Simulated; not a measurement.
Run report: Ba$_{2}$Fe$_{2}$Se$_{2}$OF$_{2}$, geometry relaxation (part 1 of 3)

The run: geometry relaxation of Ba$_{2}$Fe$_{2}$Se$_{2}$OF$_{2}$ (I4/mmm, 9 atoms in the cell). Method and program: DFT PBE+U, scalar-relativistic, plane waves, PAW, Ueff = 4 eV on Fe d, spin-polarised.

The structure derives from an entry of the Crystallography Open Database. Figures and captions count atoms from 1; the log counts them from 0 in places.

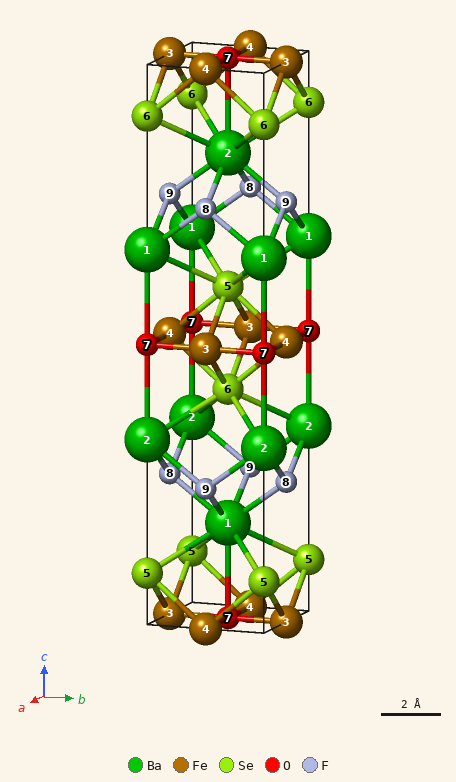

The structure as given in the input (ball-and-stick view of the cell 2 times as large as that of the calculation, set on its symmetry axes, seen slightly off an axis; atoms are numbered from 1 in the order of the input).

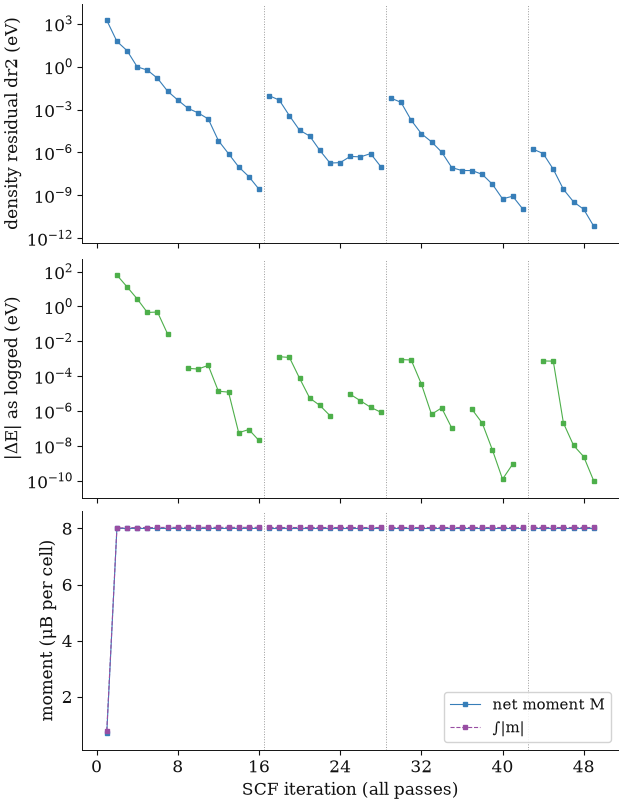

Convergence of the self-consistent field: density residual dr2, size of the energy change and magnetic moment against the SCF iteration. The dotted lines part the SCF passes of the relaxation: geometry steps, rejected trials and re-solves on a re-selected basis. The passes take 16, 12, 14 and 7 iterations. The net moment goes from 0.7 to 8.0 μB per cell.

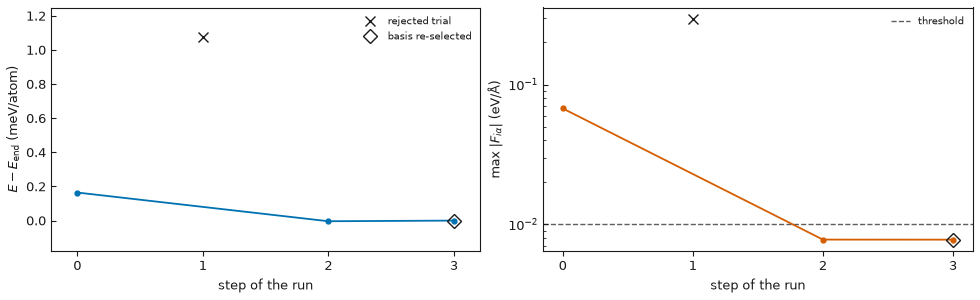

Progress of the relaxation, step by step (the first geometry is step 0 here and step 1 in the log). After 2 geometry steps the energy has fallen by 0.2 meV per atom. The largest force component goes from 0.067 to 0.0078 eV/Å. The pressure goes from 1.33 to 1.48 GPa. The line search rejected the trial step at point 1 (counted from 0) and went back. The largest moves relative to the cell, 0.007 Å, are those of Ba1, Ba2, Se5 and Se6. By element the largest moves are Ba 0.007 Å, Se 0.007 Å. F and Fe and O stay in place. Among the contacts that change: Ba1–O7 3.288 → 3.306 Å, Ba1–Se5 3.360 → 3.364 Å. The space group stays I4/mmm (No. 139). A last SCF at the same geometry on a re-selected plane-wave basis shifts the energy by +0.0 meV per atom. (Atoms are counted from 1 in the order of the input.)

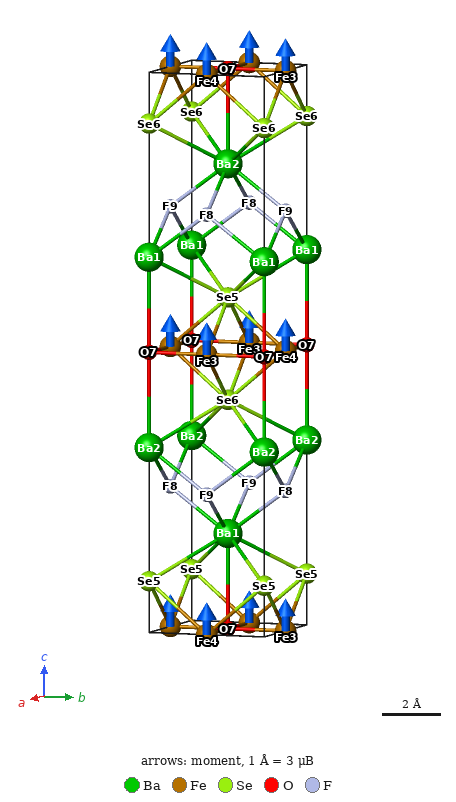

Magnetic moments of the sites as blue arrows (ball-and-stick view of the cell 2 times as large as that of the calculation, set on its symmetry axes, seen slightly off an axis; atoms are numbered from 1 in the order of the input); small moments hardly show. The run is collinear, so the axis drawn is arbitrary. Site moments: Fe3, Fe4 (3.38 μB); O7 (0.19 μB); Se5, Se6 (0.10 μB). They are counted near the atoms and needn't add up to the moment of the cell.

The input that produced these results follows, with the program's output.

The input:
```yaml
crystal:
  lattice:
    - [-2.1233550603, 2.1233550603, 9.6953601117]
    - [2.1233550603, -2.1233550603, 9.6953601117]
    - [2.1233550603, 2.1233550603, -9.6953601117]
  atoms:
    - { symbol: Ba, position: [0.6695727806, 0.6695727806, 0.0] }
    - { symbol: Ba, position: [0.3304272194, 0.3304272194, 0.0] }
    - { symbol: Fe, position: [0.0, 0.5, 0.5], spin: 3.71 }
    - { symbol: Fe, position: [0.5, 0.0, 0.5], spin: 3.71 }
    - { symbol: Se, position: [0.0918234529, 0.0918234529, 0.0] }
    - { symbol: Se, position: [0.9081765471, 0.9081765471, 0.0] }
    - { symbol: O, position: [0.5, 0.5, 0.0] }
    - { symbol: F, position: [0.25, 0.75, 0.5] }
    - { symbol: F, position: [0.75, 0.25, 0.5] }
basis:
  ecutwfc: 420
  ecutrho_ratio: 4
kpoints:
  mp_grid: { grid: [6, 6, 6] }
hamiltonian:
  xc: pbe
  hubbard:
    sites:
      - { species: Fe, l: d, u_eff: 4.0, starting_ns: start.occupation_matrices }
    ns_hold: { iters: 6 }
scf:
  occupations: { method: gaussian, width: 0.05 }
  lower_state_search: "off"
output:
  forces: true
  stress: true
  eigenvalues: true
  populations: true
magnetization:
  spin_polarized: true
relax:
  f_tol: 0.01
  max_steps: 40
  cell: { stress_tol: 0.1, fix: [volume] }
```

Run as:
```bash
dft run input.yaml --threads 4 --pin off --max-ram 10240MiB --backend cpu --events-out ev --progress --plain --runs-dir out
```

The program's output:
```
basis.fft_grid_basis auto: the FFT boxes are laid along the combinations [[1, 0, 1], [0, 1, 1], [0, 0, 1]] of the cell's own vectors, 4.247, 4.247 and 10.150 Å long. The dense box has 30×30×72 points. Along the cell's own vectors, as sized, it would have 72×72×72, 5.76 times as many. Of the 16 symmetry operations that the crystal satisfies within crystal.symmetry.tolerance (time reversal apart; of a slab, those that keep its plane) the dense box along the cell's own vectors carries 16, and the one as laid loses 12 of those. basis.fft_grid_basis: typed keeps the cell's own vectors: state it where this run's energies or levels are differenced outside the engine with another run's, or held beside a run that keeps those vectors.
Ba: projections on atomic orbitals take those of the free atom [Kr 4d10] 5s2 5p6 6s2, of charge +0.00 (hamiltonian.pseudopotentials.projection_atoms); the dataset's partial waves leave at most 9.7e-6 of an orbital's norm unspanned inside its sphere
Fe: projections on atomic orbitals take those of the free atom [Ne] 3s2 3p6 3d6 4s2, of charge +0.00 (hamiltonian.pseudopotentials.projection_atoms); the dataset's partial waves leave at most 1.1e-6 of an orbital's norm unspanned inside its sphere
Se: projections on atomic orbitals take those of the free atom [Ar] 3d10 4s2 4p4, of charge +0.00 (hamiltonian.pseudopotentials.projection_atoms); the dataset's partial waves leave at most 2.3e-6 of an orbital's norm unspanned inside its sphere
O: projections on atomic orbitals take those of the free atom [He] 2s2 2p4, of charge +0.00 (hamiltonian.pseudopotentials.projection_atoms); the dataset's partial waves leave at most 1.9e-8 of an orbital's norm unspanned inside its sphere
F: projections on atomic orbitals take those of the free atom [He] 2s2 2p5, of charge +0.00 (hamiltonian.pseudopotentials.projection_atoms); the dataset's partial waves leave at most 1.6e-8 of an orbital's norm unspanned inside its sphere
hamiltonian.hubbard.sites[].starting_ns: atoms 2, 3 take their starting occupation matrices from start.occupation_matrices, whose run converged (SHA-256 )
Engine: dft, x86_64-unknown-linux-gnu
Pseudopotentials: kind: paw
Pseudopotential: Ba, paw, valence charge 10, recommended cutoff 420 eV (normal), Ba.paw
Pseudopotential: Fe, paw, valence charge 16, recommended cutoff 420 eV (normal), Fe.paw
Pseudopotential: Se, paw, valence charge 16, recommended cutoff 420 eV (normal), Se.paw
Pseudopotential: O, paw, valence charge 6, recommended cutoff 420 eV (normal), O.paw
Pseudopotential: F, paw, valence charge 7, recommended cutoff 420 eV (normal), F.paw
Functional definition: PBE
  parameter kappa = 0.804
  parameter beta = 0.06672455060314922
  exchange = pbe_x(kappa = kappa, mu = beta*pi^2/3)
  correlation = pbe_c(beta = beta)
Crystal: 9 atoms, lattice volume = 174.851 Å³
Basis set: ecut = 420 eV, 3377 PW (Γ), FFT grids on a1+a3, a2+a3, a3, exchange–correlation on 60×60×144 points (8 copies of the dense FFT grid, shifted against one another)
Bands: 67, of which v1, the nominal top of the filled ones, is band 52 counted from 1 (51 counted from 0)
Symmetry: 16 space group operations
Space group: I4/mmm (ITA 139), of the structure as read, at distance tolerance 5.6e-5 Å
Magnetic group: BNS 139.531 (UNI 1191), of the structure as read, at distance tolerance 5.6e-5 Å
k-points: 30 of 216
Non-local potential: Ba, projectors of the file, l = 0: 3, l = 1: 2, l = 2: 2, l = 3: 2
Non-local potential: Fe, projectors of the file, l = 0: 3, l = 1: 2, l = 2: 3, l = 3: 1
Non-local potential: Se, projectors of the file, l = 0: 2, l = 1: 2, l = 2: 3, l = 3: 1
Non-local potential: O, projectors of the file, l = 0: 2, l = 1: 2, l = 2: 1
Non-local potential: F, projectors of the file, l = 0: 2, l = 1: 2, l = 2: 1
PAW form: soft (Blöchl's): semilocal exchange-correlation on the pseudo side does not see the compensation charge
PAW one-centre angular grid: Ba, 194 points (default); XC on 64 Gauss nodes
PAW one-centre angular grid: Fe, 590 points (default); XC on 64 Gauss nodes
PAW one-centre angular grid: Se, 590 points (default); XC on 64 Gauss nodes
PAW one-centre angular grid: O, 110 points (default); XC on 64 Gauss nodes
PAW one-centre angular grid: F, 110 points (default); XC on 64 Gauss nodes
Initial density: superposition of atomic densities (chi_scale 0.1, normalization cell, long waves kept whole (reshape's long-wave potential 1.78 eV rms))
Starting moments: Σ|m| = 7.42 μB on 2 of 9 sites
Initial wavefunctions: pseudopotential atomic-orbital guess
Functional: x = pbe(κ = 0.804, μ = 0.2195149727645171), c = pbe(β = 0.06672455060314922)
```

Timing: a run of the PBE+U fixed-volume relaxation behind this (9 atoms in its input) took 2.5 min of wall time on 4 threads of Intel Xeon at 2.5 GHz (Skylake/Cascade Lake), with a peak memory of 1.2 GiB. The host was shared, and the program was a development build.
